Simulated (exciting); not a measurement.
# X-ray absorption near the F K edge of ZnF₂ from the Bethe–Salpeter equation

ZnF₂ (space group P4₂/mnm, No. 136); a = 4.705 Å and c = 3.134 Å. The absorbing F atom has three Zn at 2.01 to 2.05 Å as nearest neighbours. The F K edge comes from the Bethe–Salpeter equation on PBEsol bands in exciting, an all-electron program, with 25 empty bands on 3 × 3 × 5 k-points and a Lorentzian half width of 0.45 eV. The curves differ in how much of the interaction between the excited electron and the core hole they keep.

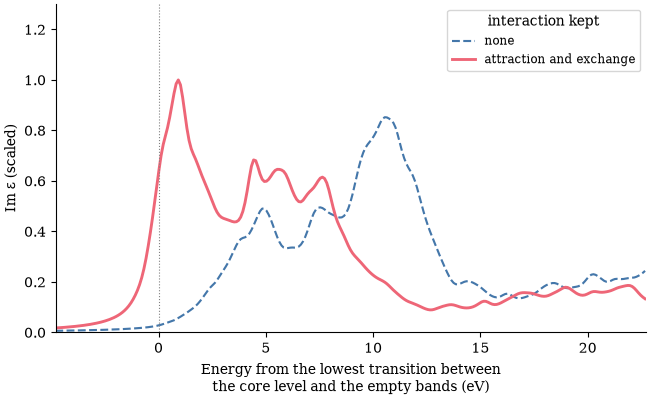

In the range drawn the curve without any interaction is highest at 10.6 eV, the one with the full interaction at 0.9 eV. Of the absorption drawn, the part below 3 eV rises from 5 to 33 %: the attraction between the electron and the hole moves weight down. The first bright line lies 0.4 eV below the plot's zero: there the electron is bound to the core hole, though the broadening merges the line with its neighbours. On 45 k-points such energies aren't converged. Leaving out the exchange part of the interaction changes the curve by at most 4 % of its height. Small wiggles at higher energy come partly from the coarse mesh. The computed onset is no measured edge energy, so only energy differences are shown.

Wall times in the study that this comes from, which may hold more runs than are used here (exciting, PBEsol, LAPW, ZnF2, 6 atoms, k-mesh 3×3×5), on shared hosts:

| run | empty bands | hardware | runs | wall time |
| --- | --- | --- | --- | --- |
| SCF | – | 2 MPI ranks of Arm Neoverse V1 | 2 | 1.9 min each |
| core-level BSE | 25 | 2 MPI ranks of Arm Neoverse V1 | 1 | 20 min |
| independent-particle core spectrum, from stored matrix elements | 25 | 2 threads of Arm Neoverse V1 | 1 | 1.5 s |
| core-level BSE without exchange, from stored matrix elements | 25 | 2 threads of Arm Neoverse V1 | 1 | 14 s |

Each time is that of one step. Some steps read the files of earlier runs, which need not all be listed here.
